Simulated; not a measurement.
# Charge state 0 of V_Li in LiLaO2 (P2_1/c)

One charge state (0) of a vacancy in LiLaO2 (P2_1/c), run in a cell of 64 host atoms with 1 Li taken out.

Program: an electronic-structure code. Level of theory: plane-wave PAW DFT, PBEsol and r2SCAN; relaxation and single points of a defect supercell. Results are calculated unless marked as measured.

## 1. The structure

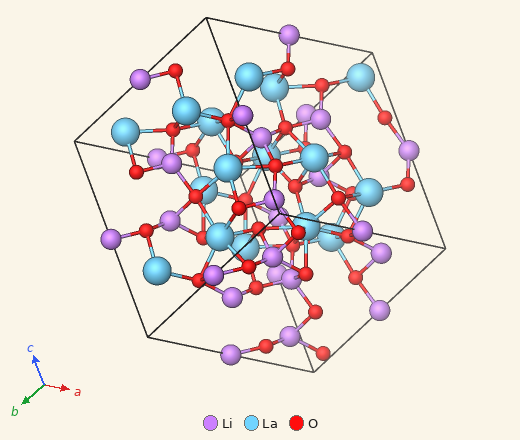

Start, viewed from a free direction; lithium purple, lanthanum blue, oxygen red. Bonds to atoms that aren't drawn are left out. Some periodic images of atoms are drawn too.

The cell holds 63 atoms: 15 Li, 16 La and 32 O. Cell: a = 10.981 Å, b = 9.563 Å, c = 10.981 Å, α = 111.2°, β = 111.8°, γ = 111.1°. It derives from LiLaO2 (space group P2_1/c). Nearest the centre at fractional (0.664, 0.676, 0.653): O51 at 1.91 Å, O55 at 1.99 Å, O43 at 2.13 Å, O39 at 2.13 Å, La31 at 2.75 Å, O56 at 2.87 Å, La27 at 2.95 Å, La26 at 3.09 Å.

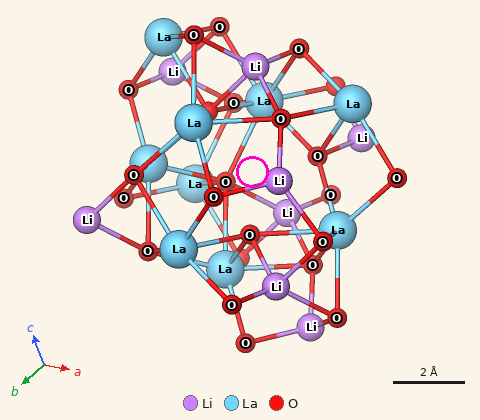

The atoms within 5 Å of the centre. A ring marks the centre wherever it is empty.

Screening for the image-charge correction: ε∞ = (4.50, 4.58, 4.51), ε0 = principal values (19.87, 20.07, 24.42), from a response run on this crystal (DFPT, PBEsol) at that run's own cell.

The cell's shortest repeat is 9.6 Å.

The total moment is held at 1 μB.

## 2. Relaxation, PBEsol

Each atom starts 0.05 Å or so off its site in a random direction. Forces are taken at one point at (¼, ¼, ¼). The electron count is odd, so at least one spin is unpaired; this run locks the moment at 1 μB.

A first try with fixed occupations did not converge (118 cycles in all, 3 min). This run has a Fermi–Dirac width of 0.01 eV.

The input, q0_M1.relax_smeared/input.yaml:

```yaml
crystal:
  lattice:
    - [-7.10172383, 6.15869257, 5.67639954]
    - [4.55785073, -6.15869257, 5.72242795]
    - [7.10172383, 6.15869257, -5.67639954]
  atoms:
    - { symbol: Li, position: [0.33570452, 0.3238903, 0.34722589] }
    - { symbol: Li, position: [0.33570452, 0.8238903, 0.84722589] }
    - { symbol: Li, position: [0.83570452, 0.3238903, 0.84722589] }
    - { symbol: Li, position: [0.83570452, 0.8238903, 0.34722589] }
    - { symbol: Li, position: [0.02333559, 0.4261097, 0.26181421] }
    - { symbol: Li, position: [0.02333559, 0.9261097, 0.76181421] }
    - { symbol: Li, position: [0.52333559, 0.4261097, 0.76181421] }
    - { symbol: Li, position: [0.52333559, 0.9261097, 0.26181421] }
    - { symbol: Li, position: [0.16429548, 0.1761097, 0.65277411] }
    - { symbol: Li, position: [0.16429548, 0.6761097, 0.15277411] }
    - { symbol: Li, position: [0.66429548, 0.1761097, 0.15277411] }
    - { symbol: Li, position: [0.66429548, 0.6761097, 0.65277411] }
    - { symbol: Li, position: [0.47666441, 0.0738903, 0.73818579] }
    - { symbol: Li, position: [0.47666441, 0.5738903, 0.23818579] }
    - { symbol: Li, position: [0.97666441, 0.0738903, 0.23818579] }
    - { symbol: Li, position: [0.97666441, 0.5738903, 0.73818579] }
    - { symbol: La, position: [0.31346854, 0.49787746, 0.61403179] }
    - { symbol: La, position: [0.31346854, 0.99787746, 0.11403179] }
    - { symbol: La, position: [0.81346854, 0.49787746, 0.11403179] }
    - { symbol: La, position: [0.81346854, 0.99787746, 0.61403179] }
    - { symbol: La, position: [0.11615433, 0.25212254, 0.06559107] }
    - { symbol: La, position: [0.11615433, 0.75212254, 0.56559107] }
    - { symbol: La, position: [0.61615433, 0.25212254, 0.56559107] }
    - { symbol: La, position: [0.61615433, 0.75212254, 0.06559107] }
    - { symbol: La, position: [0.18653146, 0.00212254, 0.38596821] }
    - { symbol: La, position: [0.18653146, 0.50212254, 0.88596821] }
    - { symbol: La, position: [0.68653146, 0.00212254, 0.88596821] }
    - { symbol: La, position: [0.68653146, 0.50212254, 0.38596821] }
    - { symbol: La, position: [0.38384567, 0.24787746, 0.93440893] }
    - { symbol: La, position: [0.38384567, 0.74787746, 0.43440893] }
    - { symbol: La, position: [0.88384567, 0.24787746, 0.43440893] }
    - { symbol: La, position: [0.88384567, 0.74787746, 0.93440893] }
    - { symbol: O, position: [0.12729314, 0.05250471, 0.16469353] }
    - { symbol: O, position: [0.12729314, 0.55250471, 0.66469353] }
    - { symbol: O, position: [0.62729314, 0.05250471, 0.66469353] }
    - { symbol: O, position: [0.62729314, 0.55250471, 0.16469353] }
    - { symbol: O, position: [0.11218881, 0.19749529, 0.82478842] }
    - { symbol: O, position: [0.11218881, 0.69749529, 0.32478842] }
    - { symbol: O, position: [0.61218881, 0.19749529, 0.32478842] }
    - { symbol: O, position: [0.61218881, 0.69749529, 0.82478842] }
    - { symbol: O, position: [0.37270686, 0.44749529, 0.83530647] }
    - { symbol: O, position: [0.37270686, 0.94749529, 0.33530647] }
    - { symbol: O, position: [0.87270686, 0.44749529, 0.33530647] }
    - { symbol: O, position: [0.87270686, 0.94749529, 0.83530647] }
    - { symbol: O, position: [0.38781119, 0.30250471, 0.17521158] }
    - { symbol: O, position: [0.38781119, 0.80250471, 0.67521158] }
    - { symbol: O, position: [0.88781119, 0.30250471, 0.67521158] }
    - { symbol: O, position: [0.88781119, 0.80250471, 0.17521158] }
    - { symbol: O, position: [0.08328271, 0.18499896, 0.47130777] }
    - { symbol: O, position: [0.08328271, 0.68499896, 0.97130777] }
    - { symbol: O, position: [0.58328271, 0.18499896, 0.97130777] }
    - { symbol: O, position: [0.58328271, 0.68499896, 0.47130777] }
    - { symbol: O, position: [0.28630881, 0.06500104, 0.64828375] }
    - { symbol: O, position: [0.28630881, 0.56500104, 0.14828375] }
    - { symbol: O, position: [0.78630881, 0.06500104, 0.14828375] }
    - { symbol: O, position: [0.78630881, 0.56500104, 0.64828375] }
    - { symbol: O, position: [0.41671729, 0.31500104, 0.52869223] }
    - { symbol: O, position: [0.41671729, 0.81500104, 0.02869223] }
    - { symbol: O, position: [0.91671729, 0.31500104, 0.02869223] }
    - { symbol: O, position: [0.91671729, 0.81500104, 0.52869223] }
    - { symbol: O, position: [0.21369119, 0.43499896, 0.35171625] }
    - { symbol: O, position: [0.21369119, 0.93499896, 0.85171625] }
    - { symbol: O, position: [0.71369119, 0.43499896, 0.85171625] }
    - { symbol: O, position: [0.71369119, 0.93499896, 0.35171625] }
  supercell: [1, 1, 1]
  defects: [{ vacancy: 11 }]
basis:
  ecutwfc: 420
  xc_grid: 2
hamiltonian:
  xc: pbesol
kpoints:
  mp_grid: { grid: [1, 1, 1], shift: [0.25, 0.25, 0.25] }
magnetization:
  spin_polarized: true
  initial_magnetization: 1
  spin_locking: { lock_magnetization: hard }
scf:
  occupations: { method: fermi_dirac, width: 0.01 }
  max_iter: 100
output:
  forces: true
  charged_corrections:
    epsilon: [4.5, 4.58, 4.51]
    static_epsilon: [[20.94, 0.0, 1.74], [0.0, 19.87, 0.0], [1.74, 0.0, 23.55]]
relax:
  f_tol: 0.02
  max_steps: 80
  random_displacement: { amplitude: 0.05, seed: 2519 }
checkpoint:
  write: "../q0_M1.relax_smeared.run"
  compress: false
  write_wavefunctions: true
  write_every: 100000
```

Launch:

```console
$ dft run input.yaml --threads 4 --pin off --max-ram 7536MiB --backend cpu --events-out ev --progress --plain --runs-dir out
```

Numbers of over 12 decimals in the logs are rounded to 6 here.

Log:

```text
[... repeated set-up lines and file paths are left out, and long positions are rounded to six places ...]
Warning: where an SCF of this run starts from atoms to list the orders of its open shells, La (sites 15, 16, 17, 18, 19, 20, 21, 22, 23, 24, 25, 26, 27, 28, 29, 30, from 0) starts with 0.13 μB on its 4f shell, in the place of the 0.02 μB that the deck gives [...]
Engine: dft, aarch64-unknown-linux-gnu
Pseudopotentials: kind: paw
Pseudopotential: Li, paw, valence charge 3, recommended cutoff 420 eV (normal), Li.paw
Pseudopotential: La, paw, valence charge 11, recommended cutoff 420 eV (normal), La.paw
Pseudopotential: O, paw, valence charge 6, recommended cutoff 420 eV (normal), O.paw
Functional definition: PBEsol
  exchange = pbesol_x
  correlation = pbesol_c
Crystal: 63 atoms, lattice volume = 819.245 Å³
Basis set: ecut = 420 eV, 16015 PW (Γ), exchange–correlation on 150×128×150 points (8 copies of the dense FFT grid, shifted against one another)
Bands: 270, of which v1, the nominal top of the filled ones, is band 207 counted from 1 (206 counted from 0)
Symmetry: 1 space group operations
k-points: 1
Non-local potential: Li, projectors of the file, l = 0: 3, l = 1: 2, l = 2: 1
Non-local potential: La, projectors of the file, l = 0: 3, l = 1: 2, l = 2: 2, l = 3: 3
Non-local potential: O, projectors of the file, l = 0: 2, l = 1: 2, l = 2: 1
PAW form: soft (Blöchl's): semilocal exchange-correlation on the pseudo side does not see the compensation charge
PAW frozen core: La, regenerated for the run's functional, and the local potential with it (the file was generated under x = pbe(κ = 0.804, μ = 0.219515), c = pbe(β = 0.066725))
PAW frozen core: O, regenerated for the run's functional, and the local potential with it (the file was generated under x = pbe(κ = 0.804, μ = 0.219515), c = pbe(β = 0.066725))
PAW one-centre angular grid: Li, 110 points (default); XC on 64 Gauss nodes
PAW one-centre angular grid: La, 590 points (default); XC on 64 Gauss nodes
PAW one-centre angular grid: O, 110 points (default); XC on 64 Gauss nodes
Initial density: superposition of atomic densities (chi_scale 0.1, normalization cell, long waves kept (reshape's long-wave potential 0.09 eV rms))
Starting moments: Σ|m| = 1 μB on 63 of 63 sites
Initial wavefunctions: pseudopotential atomic-orbital guess
Functional: x = pbesol(κ = 0.804, μ = 0.123457), c = pbesol(β = 0.046)
SCF iter   1: F=—  HF=-119645.360485 eV  |F-HF|=—  |Δ(HF+E_count)|=         —  Δρ=4.34e-2 (↑3.78e-2 ↓4.34e-2)  dr2=6.24e1  dr2_m=2.72e-1  M=1.000 μB ∫|m|=1.028 μB  β_m=0.30  ethr=3.10e-3  ⟨swp⟩=6.0  Hψ=2176  notcnv=0
preconditioner: auto → Resta (q_TF=auto, 2.434 Å⁻¹)  ε∞=6.6  [insulator: Δε(μ)=0.046 eV  Ē_g=10.308 eV  σ=0.010 eV  W_gap=0.82  n_scr=198 (ndim 8)  ℏωp=24.3 eV  f_vac=0.000  D(μ)=16.36/eV (n_scr^D=98)  ε∞_Penn≈6.6]
spin=Collinear: Resta preconditioning applied to the charge; magnetization (m = ρ↑ − ρ↓) channel mixes plain (no charge-response kernel on spin).
SCF iter   2: F=—  HF=-119624.978880 eV  |F-HF|=—  |Δ(HF+E_count)|=    2.04e1  Δρ=1.65e-2 (↑1.38e-2 ↓1.65e-2)  dr2=9.83e0  dr2_m=1.85e-1  M=1.000 μB ∫|m|=1.036 μB  β_m=0.35  ethr=3.10e-3  ⟨swp⟩=5.0  Hψ=1278  notcnv=0  defer=110
SCF iter   3: F=—  HF=-119649.312576 eV  |F-HF|=—  |Δ(HF+E_count)|=    2.43e1  Δρ=9.93e-3 (↑9.93e-3 ↓9.88e-3)  dr2=4.25e0  dr2_m=8.11e-2  M=1.000 μB ∫|m|=1.050 μB  β_m=0.62  ethr=2.38e-3  ⟨swp⟩=5.0  Hψ=671  notcnv=0  defer=110
SCF iter   4: F=—  HF=-119668.680296 eV  |F-HF|=—  |Δ(HF+E_count)|=    1.94e1  Δρ=5.38e-3 (↑5.30e-3 ↓5.38e-3)  dr2=1.12e0  dr2_m=4.54e-3  M=1.000 μB ∫|m|=1.088 μB  β_m=0.65  ethr=1.03e-3  ⟨swp⟩=5.0  Hψ=837  notcnv=0  defer=110
SCF iter   5: F=—  HF=-119668.449206 eV  |F-HF|=—  |Δ(HF+E_count)|=   2.31e-1  Δρ=2.22e-3 (↑2.04e-3 ↓2.22e-3)  dr2=2.11e-1  dr2_m=2.25e-3  M=1.000 μB ∫|m|=1.130 μB  β_m=0.79  ethr=2.71e-4  ⟨swp⟩=4.0  Hψ=955  notcnv=0  defer=110
SCF iter   6: F=—  HF=-119668.777341 eV  |F-HF|=—  |Δ(HF+E_count)|=         —  Δρ=1.52e-3 (↑1.51e-3 ↓1.52e-3)  dr2=7.24e-2  dr2_m=1.51e-3  M=1.000 μB ∫|m|=1.139 μB  β_m=0.79  ethr=5.10e-5  ⟨swp⟩=6.0  Hψ=788  notcnv=0  defer=110
Mixer restart at iter 6: flushing history
SCF iter   7: F=—  HF=-119668.806558 eV  |F-HF|=—  |Δ(HF+E_count)|=   2.92e-2  Δρ=1.17e-3 (↑1.17e-3 ↓1.10e-3)  dr2=3.31e-2  dr2_m=3.25e-4  M=1.000 μB ∫|m|=1.139 μB  β_m=0.67  ethr=1.75e-5  ⟨swp⟩=6.0  Hψ=950  notcnv=0  defer=110
SCF iter   8: F=—  HF=-119668.817117 eV  |F-HF|=—  |Δ(HF+E_count)|=   1.06e-2  Δρ=2.83e-4 (↑2.80e-4 ↓2.83e-4)  dr2=3.17e-3  dr2_m=7.47e-5  M=1.000 μB ∫|m|=1.140 μB  β_m=0.79  ethr=8.01e-6  ⟨swp⟩=3.0  Hψ=916  notcnv=0  defer=110
SCF iter   9: F=—  HF=-119668.819005 eV  |F-HF|=—  |Δ(HF+E_count)|=   1.89e-3  Δρ=1.35e-4 (↑9.77e-5 ↓1.35e-4)  dr2=5.00e-4  dr2_m=3.17e-5  M=1.000 μB ∫|m|=1.141 μB  β_m=0.90  ethr=7.68e-7  ⟨swp⟩=2.0  Hψ=799  notcnv=0  defer=110
SCF iter  10: F=—  HF=-119668.819124 eV  |F-HF|=—  |Δ(HF+E_count)|=   1.19e-4  Δρ=8.11e-5 (↑8.11e-5 ↓7.14e-5)  dr2=1.65e-4  dr2_m=5.35e-6  M=1.000 μB ∫|m|=1.141 μB  β_m=0.89  ethr=1.21e-7  ⟨swp⟩=2.0  Hψ=893  notcnv=0  defer=110
[...]
relax step   2: F+E_penalty+E_count = -119669.69471475 eV  Δ(F+E_penalty+E_count) = -8.755e-1 eV  max|allowed force component| = 6.984e-1 eV/Å  Δτ_max = 0.1949 Å  (12 SCF iters, dr2 threshold 1.00e-4 eV, accepted)
relax step   3: F+E_penalty+E_count = -119669.98911302 eV  Δ(F+E_penalty+E_count) = -2.944e-1 eV  max|allowed force component| = 1.481e-1 eV/Å  Δτ_max = 0.2000 Å  (10 SCF iters, dr2 threshold 3.05e-5 eV, accepted)
relax step   4: F+E_penalty+E_count = -119670.03294988 eV  Δ(F+E_penalty+E_count) = -4.384e-2 eV  max|allowed force component| = 1.234e-1 eV/Å  Δτ_max = 0.0728 Å  (10 SCF iters, dr2 threshold 1.37e-6 eV, accepted)
relax step   5: F+E_penalty+E_count = -119670.04451603 eV  Δ(F+E_penalty+E_count) = -1.157e-2 eV  max|allowed force component| = 8.175e-2 eV/Å  Δτ_max = 0.1228 Å  (9 SCF iters, dr2 threshold 9.52e-7 eV, accepted)
relax step   6: F+E_penalty+E_count = -119670.04704969 eV  Δ(F+E_penalty+E_count) = -2.534e-3 eV  max|allowed force component| = 3.793e-2 eV/Å  Δτ_max = 0.0272 Å  (8 SCF iters, dr2 threshold 2.93e-6 eV, accepted)
relax step   7: F+E_penalty+E_count = -119670.05005221 eV  Δ(F+E_penalty+E_count) = -3.003e-3 eV  max|allowed force component| = 3.245e-2 eV/Å  Δτ_max = 0.0674 Å  (10 SCF iters, accepted)
relax step   8: F+E_penalty+E_count = -119670.04939458 eV  Δ(F+E_penalty+E_count) = +6.576e-4 eV  max|allowed force component| = 5.402e-2 eV/Å  Δτ_max = 0.1951 Å  (10 SCF iters, rejected (line search))
relax step   9: F+E_penalty+E_count = -119670.05316988 eV  Δ(F+E_penalty+E_count) = -3.118e-3 eV  max|allowed force component| = 1.443e-2 eV/Å  Δτ_max = 0.0975 Å  (9 SCF iters, accepted)
relax step  10: F+E_penalty+E_count = -119670.05280234 eV  Δ(F+E_penalty+E_count) = +3.675e-4 eV  max|allowed force component| = 2.898e-2 eV/Å  Δτ_max = 0.0556 Å  (9 SCF iters, rejected (line search))
[...]
relax step  11: F+E_penalty+E_count = -119670.05360004 eV  Δ(F+E_penalty+E_count) = -4.302e-4 eV  max|allowed force component| = 1.046e-2 eV/Å  Δτ_max = 0.0274 Å  (9 SCF iters, accepted)
NSCF: frozen V_eff on 1 k-points
the band table was solved once a step of the walk had ended and its energy, with any forces and stress, was formed, with the checks that follow a solve (2633 applications of the Hamiltonian). They found nothing against the state; [...]
SCF converged after 9 iterations
Stability checked in part: among states of this total moment the steps that led to this state did not find it unstable. No probe was made; neither looks for a lower state of another moment (fixed_total_moment; see scf.lower_state_search)
Magnetization: 1.0000 μB (207.0000 up, 206.0000 down)
Absolute magnetization: 1.1424 μB (∫|ρ↑−ρ↓|, with the PAW one-centre terms)
Spin contamination: 0.0009 ħ² per cell (⟨S²⟩ above its minimum at these occupations)
Per-site moments (μB) at R_I (Å): [(-0.000179327, 0.786177), (-0.000218038, 0.785838), (-0.00026849, 0.786580), [... 60 left out ...]
Free energy (F): -119670.053600 eV
Harris-Foulkes:  -119670.053600 eV  (|F-HF|=1.60e-10)
Internal energy: -119670.047092 eV  (E = F + TS)
E sigma→0 (E₀):  -119670.050346 eV
Entropy (-TS):   -0.006508 eV (-0.103 meV/atom)
Fermi energy:    8.473134 (↑ 10.511704, ↓ 8.473025) eV
--- Per-component energies (eV) ---
  E_band       = -1246.287420
  E_kinetic    = 9043.227779
  E_local      = -16217.172683  (includes V_loc(G=0)·N_el)
  E_nonlocal   = 2618.476277
  E_hartree    = 5642.627657
  E_xc         = -4746.166719
  E_vxc        = -5609.463987  (∫ρ·V_xc dr)
  E_paw        = -90435.300394  (= ΣΔE_a)
  E_vpaw       = -2366.687417  (= ΣTr[D̂ρ^β])
  E_aug_tail   = 0.077326  (compensation charges beyond the density's cutoff)
  E_ewald      = -25579.657700
  E_core_change = 3.841364  (= ΣΔE_core)
  E_smearing   = -0.006508  (= −TS)
  E_closure    = 0.000000  (closes the sum)
  Σ components = -119670.053600   (vs F -119670.053600, Δ=0.00e0)
--- Forces (eV/Å), atoms counted from 1 ---
  atom   1  Li    -0.00012861     0.00183347    -0.00141942
  atom   2  Li    -0.00168543    -0.00296902     0.00249815
  [... 16 atoms left out ...]
  atom  19  La    -0.00572008     0.00096153     0.00161360
  [... 6 atoms left out ...]
  atom  26  La     0.00079258    -0.00044726    -0.00745044
  atom  27  La     0.00207639    -0.00280108    -0.00005614
  [... 3 atoms left out ...]
  atom  31  La    -0.00391865     0.00049853    -0.00540678
  [... 7 atoms left out ...]
  atom  39  O      0.00399594    -0.00297845    -0.00154167
  [... 3 atoms left out ...]
  atom  43  O      0.00132964    -0.00143416     0.00129849
  [... 7 atoms left out ...]
  atom  51  O     -0.00068389    -0.00002319    -0.00051549
  [... 3 atoms left out ...]
  atom  55  O     -0.00247856    -0.00163579     0.00244068
  atom  56  O      0.00194366     0.00229425     0.00013326
  [... 7 atoms left out ...]
  max |Σ_I F_I| component: 2.46e-6 eV/Å
--- Band table (eV) ---
  k-point 0 ↑: bands = ["-34.1417", "-34.1375", "-34.1192", "-34.1075", [... 262 left out ...] "13.9467", "13.9539", "13.9635", "13.9662"]
  k-point 0 ↓: bands = ["-34.1418", "-34.1382", "-34.1194", "-34.1081", [... 262 left out ...] "13.9482", "13.9554", "13.9649", "13.9679"]
--- Relaxed structure (11 steps of the walk, 9 accepted, 0 SCFs on fresh bases) ---
  F+E_penalty+E_count = -119670.05360004 eV   max|allowed force component| = 1.046e-2 eV/Å
  atoms:
    - { symbol: Li, position: [0.332079, 0.317246, 0.346201] }
    - { symbol: Li, position: [0.339708, 0.825984, 0.848919] }
    [... 16 atoms left out ...]
    - { symbol: La, position: [0.812859, 0.996362, 0.615238] }
    [... 6 atoms left out ...]
    - { symbol: La, position: [0.688873, 0.004225, 0.885908] }
    - { symbol: La, position: [0.685444, 0.510058, 0.397695] }
    [... 3 atoms left out ...]
    - { symbol: La, position: [0.859366, 0.735288, 0.906254] }
    [... 7 atoms left out ...]
    - { symbol: O, position: [0.613147, 0.715457, 0.841760] }
    [... 3 atoms left out ...]
    - { symbol: O, position: [0.882399, 0.961168, 0.843299] }
    [... 7 atoms left out ...]
    - { symbol: O, position: [0.583559, 0.694796, 0.454786] }
    [... 3 atoms left out ...]
    - { symbol: O, position: [0.797381, 0.552650, 0.646686] }
    - { symbol: O, position: [0.410867, 0.304442, 0.525633] }
    [... 7 atoms left out ...]
```

Run time: 7.5 min. Hardware: 4 threads of Arm Neoverse V1, shared host; peak memory 2.6 GiB; 29 min of CPU time.

The steps of the relaxation:

```
step  energy less that of the first step (eV)  largest force component (eV/Å)
   1                                   0.0000                          1.4463
   2                                  -0.8755                          0.6984
   3                                  -1.1699                          0.1481
   4                                  -1.2138                          0.1234
   5                                  -1.2253                          0.0817
   6                                  -1.2279                          0.0379
   7                                  -1.2309                          0.0324
   8                                  -1.2302                          0.0540
   9                                  -1.2340                          0.0144
  10                                  -1.2336                          0.0290
  11                                  -1.2344                          0.0105
```

Relaxation steps 8, 10 were tried and not accepted.

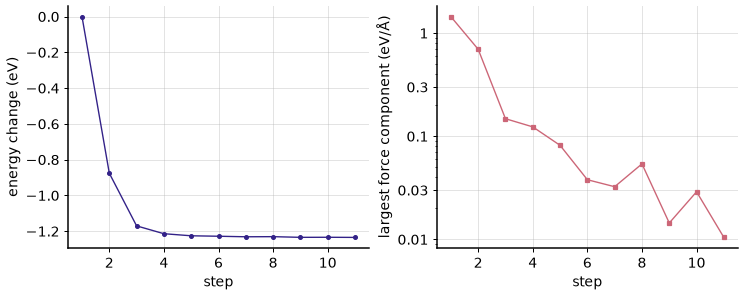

Energy and largest force along the relaxation.

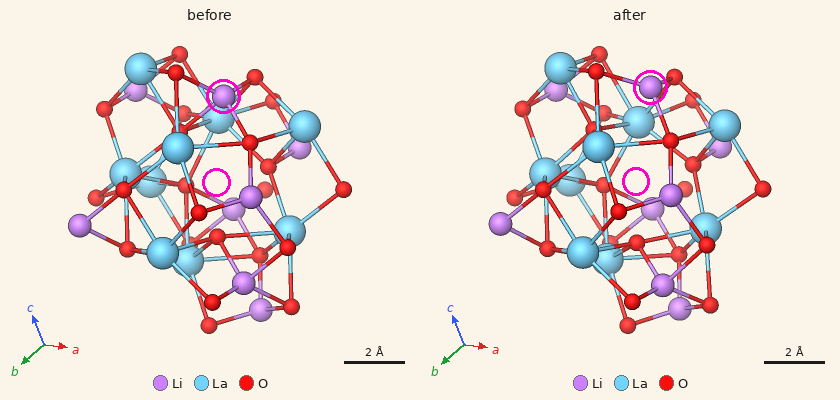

Before and after: the atoms that start within 5 Å of the centre. Li7, which moves most, is ringed if it is among them. A ring with no atom in it marks the empty centre.

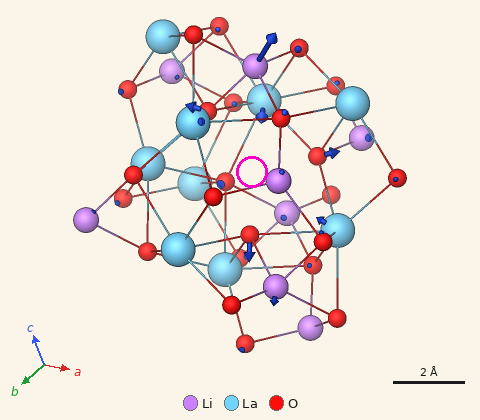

Displacements in the relaxation from the typed sites near the centre, exaggerated, the mean shift taken out; the longest in the cell stands for 0.53 Å. A ring marks the centre wherever it is empty.

The atoms that moved most (Å, from the sites as typed, ahead of the random displacement, the mean shift of all atoms taken out):

```
atom      dx      dy      dz  length
 Li7  -0.160   0.058  -0.501   0.529
La31  -0.080  -0.246  -0.047   0.263
 O51  -0.071  -0.160   0.156   0.234
 O39   0.200   0.000   0.017   0.200
 O55  -0.142   0.135   0.006   0.196
La27   0.131   0.017  -0.023   0.134
Li13  -0.018  -0.058   0.098   0.116
 O43   0.054   0.025   0.093   0.110
```

The largest force component ends at 0.0105 eV/Å, within the tolerance of 0.02 eV/Å. The energy fell by 1.23 eV, counted from the randomly displaced start.

Neighbours of the ideal centre at the end:

```
atom  distance (Å)
 O51         2.124
 O55         2.189
 O43         2.234
 O39         2.284
La31         2.494
La27         2.819
 O56         2.954
La26         3.087
```

(Continued in part 2 of 2.)

[Logs are printed without paths, hosts, clocks, repeated set-up lines and the standing remarks that a program may print on its own settings, such as how far it seeks lower states.]

[Hosts, paths, dates, database ids (printed as entryN), source tags and the programs' standing remarks are cut or masked in the printed files.]

[A defect's name tells the site on which it was built; relaxed atoms can leave that site.]

[For some hosts the program warned that the k-mesh of the response run may be too coarse for force constants and the static dielectric constant; such warnings are not shown here.]
